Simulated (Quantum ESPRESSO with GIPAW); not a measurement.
# (NH₄)₂SeO₄: ⁷⁷Se shift tensor and powder pattern

(NH₄)₂SeO₄ (space group C2/m, No. 12). GIPAW with PBEsol, as programmed for Quantum ESPRESSO, gave the shielding tensors, after atoms and cell had been relaxed with PBEsol-D3(BJ). The plot shows what the Se site would give in a powder that doesn't spin, from the shielding tensor alone; couplings to other nuclei are left out, and 1.7 ppm of broadening is added. No reference line is used, so all values count from the isotropic shift.

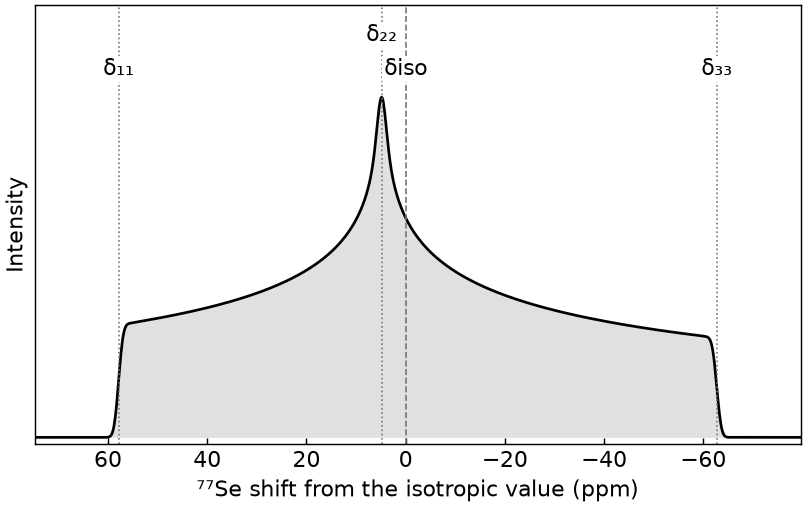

## Read from the plot

1. At which shifts do the tensor's principal values lie?
2. Where would the line stand under fast magic-angle spinning?
3. How large is the span?

## Answers

1. 57.9, 4.8 and −62.7 ppm: the two ends and the peak between them.
2. At zero, their mean.
3. 120.6 ppm.

Each Se atom has four O at 1.66 to 1.67 Å.

Unless a measurement is named, the values are calculated.

Measured cost of this study's runs, whether or not they are used above (PBEsol, H8SeN2O4, 30 atoms, k-mesh 3×3×2, cutoff 65 Ry), all on 8 MPI ranks of Intel Xeon at 2.60GHz (Ice Lake), shared host:

| program | run | wall time |
| --- | --- | --- |
| Quantum ESPRESSO's pw.x | SCF | 2.2 min |
| Quantum ESPRESSO's gipaw.x | NMR shieldings | 22 min |

Each time is that of one step. Some steps read the files of earlier runs, which need not all be listed here.

[This study's Quantum ESPRESSO runs used a patched development version (8.0dev).]
